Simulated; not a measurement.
# The (001) face of hcp Mg (6-atom slab): surface electronic structure, part 3 of 3

How far below the vacuum do the levels of the (001) face of hcp Mg (6-atom slab) lie, and where along the normal do they sit?

What experiments report for this system:
- Work function, clean Mg(0001) work function: 3.84 eV (clean Mg surface, quoted literature value; literature value quoted for comparison; surface orientation of the measured sample not stated explicitly). Quoted in “O adsorption and incipient oxidation of the Mg(0001) surface”, 2003, arxiv:cond-mat/0307038.
- Relaxation, expansion of first interlayer distance relative to bulk spacing: 1.7 % (clean Mg(0001), quoted literature value; literature value quoted for comparison; temperature not stated). Quoted in “O adsorption and incipient oxidation of the Mg(0001) surface”, 2003, arxiv:cond-mat/0307038.

DFT, PBEsol, plane-wave PAW, default files, scalar-relativistic.

So far, work function, upper face (eV): step 3 (relaxation) 3.77.

## (4) Layer-resolved bands, DOS and potential (continued)

The intensity, Mg L2,3 has structure finer than the step of the table below, so its rows give means over 0.5 eV, whole bins alone (the curve runs from -8.57 to 1.43 eV). Peaks (eV: height): -4.67: 73.5, -3.88: 85.0, -3.08: 98.5, -2.08: 95.8.

Shapes are the site's partial DOS without matrix elements, which overweights lines from ligand s bands. Intensity, Mg L2,3 against emission energy less the core level's binding energy, zero at the Fermi level; means over each step:

```
emission energy less the core level's binding energy (eV)  intensity, Mg L2,3 (% of the unpolarised maximum)
                                                     -7.5                                            0.00787
                                                     -7.0                                               1.91
                                                     -6.5                                               18.6
                                                     -6.0                                               33.4
                                                     -5.5                                               44.6
                                                     -5.0                                               53.0
                                                     -4.5                                               61.7
                                                     -4.0                                               73.6
                                                     -3.5                                               64.2
                                                     -3.0                                               86.2
                                                     -2.5                                               67.6
                                                     -2.0                                               84.9
                                                     -1.5                                               70.2
                                                     -1.0                                               58.8
                                                     -0.5                                               36.6
                                                      0.0                                               19.9
                                                      0.5                                             0.0717
                                                      1.0                                            0.00748
```

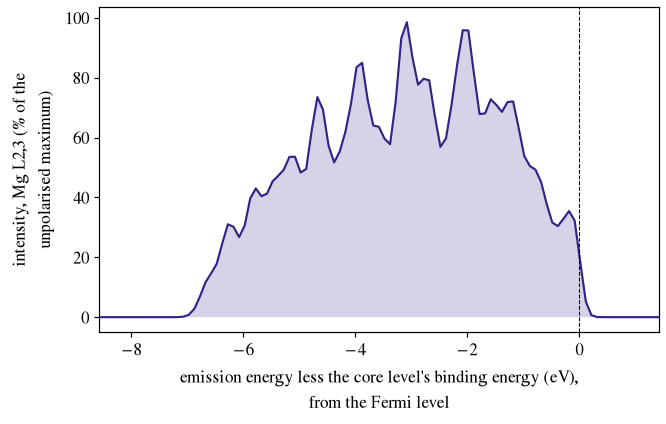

Intensity, Mg L2,3, plotted against emission energy less the core level's binding energy.

Window up to 2.4 eV. Shell moments, by row:

```
element  shell  occupied states an atom  centre of occupied part (eV)  rms width of occupied part (eV)  centre up to the window's top (eV)  rms width up to the window's top (eV)
     Mg     3s                    1.461                        -3.127                            1.662                              -2.418                                  2.204
     Mg    3p*                   0.5389                        -1.106                           0.9735                              0.5081                                  1.445
```

Recipe: projected DOS times atomic cross section and asymmetry factor (unpolarised light, 90° from the beam), occupied states only, Fermi edge at 300 K, a Lorentzian width of 0.1 eV growing by 0 eV per eV of binding energy, and a resolution of 0.3 eV. Each atom is damped by exp[−depth/(λ cos θ)], θ = 30° from the normal, λ from the universal curve. Curves are cut 10 eV under the photon energy, above any shell that the free atom's threshold puts out of reach, or at the lower edge of the window: 8.6 eV at 21.2 eV, 8.6 eV at 60 eV, 8.6 eV at 1486.7 eV, 8.6 eV at 5414.7 eV and 8.6 eV at 5950 eV. A star in tables and legends marks shells that hold the states left over by the projection (26.9 % of the filled ones), a stand-in for orbitals that the files don't project on. Matrix elements of the solid and inelastic losses aren't modelled, nor non-dipole terms, which matter above 3 keV.

Share of each shell in the spectrum's area (%), by photon energy:

```
 shell  21.2 eV  60 eV  1486.7 eV  5414.7 eV  5950 eV
 Mg 3s     93.0   83.2       98.0       99.4     99.5
Mg 3p*      7.0   16.8        2.0        0.6      0.5
```

Regions along c: top from 19.7 to 25.0 Å, middle from 13.2 to 15.8 Å. The middle region lies between layers and holds no atom.

States with weight above 0.08 nearest the zero at K of the zone, within the window kept, -6.7 to 2.7 eV (levels that the program groups as degenerate share a row):

```
E (eV)  weight, total  weight, top  weight, middle
 -0.48           1.00         0.05            0.29
 -0.47           2.00         0.08            0.59
 -0.14           2.00         0.20            0.15
 -0.12           1.00         0.15            0.03
  0.41           2.00         0.60            0.30
  0.49           1.00         0.24            0.24
  1.27           1.00         0.25            0.08
  1.89           2.00         0.35            0.27
  2.33           1.00         0.20            0.18
```

States with weight above 0.08 nearest the zero at Γ of the zone, within the window kept, -6.7 to 2.7 eV (levels that the program groups as degenerate share a row):

```
E (eV)  weight, total  weight, top  weight, middle
 -6.74           1.00         0.04            0.30
 -6.35           1.00         0.14            0.02
 -5.68           1.00         0.23            0.26
 -4.82           1.00         0.24            0.07
 -3.67           1.00         0.20            0.21
 -2.31           1.00         0.22            0.11
 -1.12           1.00         0.23            0.12
  0.59           1.00         0.24            0.16
  2.06           1.00         0.28            0.07
```

States with weight above 0.08 nearest the zero at M of the zone, within the window kept, -6.7 to 2.7 eV (levels that the program groups as degenerate share a row):

```
E (eV)  weight, total  weight, top  weight, middle
 -2.00           1.00         0.04            0.29
 -1.99           1.00         0.04            0.30
 -1.64           1.00         0.13            0.04
 -1.61           1.00         0.13            0.04
 -1.05           1.00         0.26            0.21
 -1.00           1.00         0.25            0.22
 -0.05           1.00         0.22            0.11
  0.04           1.00         0.21            0.09
  0.99           1.00         0.20            0.20
  1.11           1.00         0.19            0.23
```

The largest force component on a free atom is 0.014 eV/Å, so the atoms are at rest for these settings too. At the Fermi level the DOS is 3.55 states/eV a cell.

## (5) Outcome

```json
{"work function": "3.77 eV"}
```

In words: The Fermi level of the (001) face of hcp Mg (6-atom slab) lies 3.77 eV below the vacuum. These regions are too coarse for a count of the upper face's surface states. Against experiment, the work function is 3.77 eV here and 3.84 eV measured (quoted in “O adsorption and incipient oxidation of the Mg(0001) surface”, 2003, arxiv:cond-mat/0307038), 0.07 eV lower in the calculation. Small or evenly spaced maxima in the DOS and spectra can be ripples of the k-mesh or the slab's few quantum-well levels. The slab's own atoms span 12.9 Å, so bulk bands appear as a few quantum-well levels, and states of the two faces can mix.

Run times and hardware (PBEsol, Mg, cutoff 420 eV), all on 4 threads of Arm Neoverse V1, shared host:

| run | atoms | k-mesh | dense mesh | wall time |
| --- | --- | --- | --- | --- |
| SCF, fields at the nuclei and DOS | 2 | 18×18×8 | 18×18×12 | 3.8 s |
| relaxation of atoms | 6 | 12×12×1 | – | 4.4 s |
| SCF, states at listed k-points, fields at the nuclei and DOS | 6 | 12×12×1 | – | 6.6 s |

[Logs are printed without paths, hosts, clocks, repeated set-up lines and the standing remarks that a program may print on its own settings, such as how far it seeks lower states.]

[Hosts, paths, dates, database ids (printed as entryN), source tags and the programs' standing remarks are cut or masked in the printed files.]

[Maps of the electrostatic potential energy from the program leave out the sawtooth potential of an applied field or a dipole correction, so their vacuum need not be flat; work functions include it.]
